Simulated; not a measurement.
# Direct or indirect: RbBr (Fm-3m)

```xyz
2
Lattice="0.0000 3.4270 3.4270 3.4270 0.0000 3.4270 3.4270 3.4270 0.0000" Properties=species:S:1:pos:R:3 pbc="T T T"
Rb    0.0000    0.0000    0.0000
Br    3.4270    3.4270    3.4270
```

Method: PBE, independent particles, without spin-orbit coupling, line width 0.15 eV (Gaussian). The band structure gives a fundamental gap of 4.36 eV. The spectrum of vertical transitions near the edge:

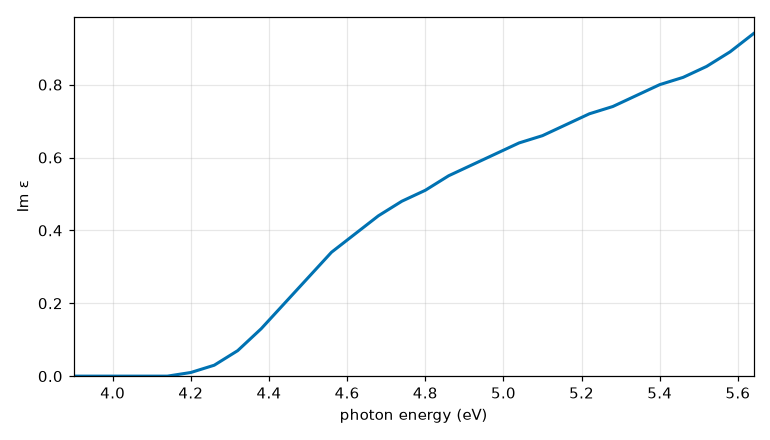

**Question.** Is the gap direct or indirect, and about where do vertical transitions set in?

**Answer.** Direct: the band path has its least direct gap at the fundamental one, 4.36 eV, and the curves rise from there. Lines are broadened by 0.15 eV, which spreads the edge.

Run times and hardware (PBE, RbBr, 2 atoms, k-mesh 6×6×6, cutoff 420 eV), all on 4 threads of AMD EPYC 7R43 (Zen 3), shared host:

| run | dense mesh | wall time |
| --- | --- | --- |
| SCF and bands | – | 1.4 s |
| SCF and optical response | 10×10×10 | 8.5 s |

[Logs are printed without paths, hosts, clocks, repeated set-up lines and the standing remarks that a program may print on its own settings, such as how far it seeks lower states.]
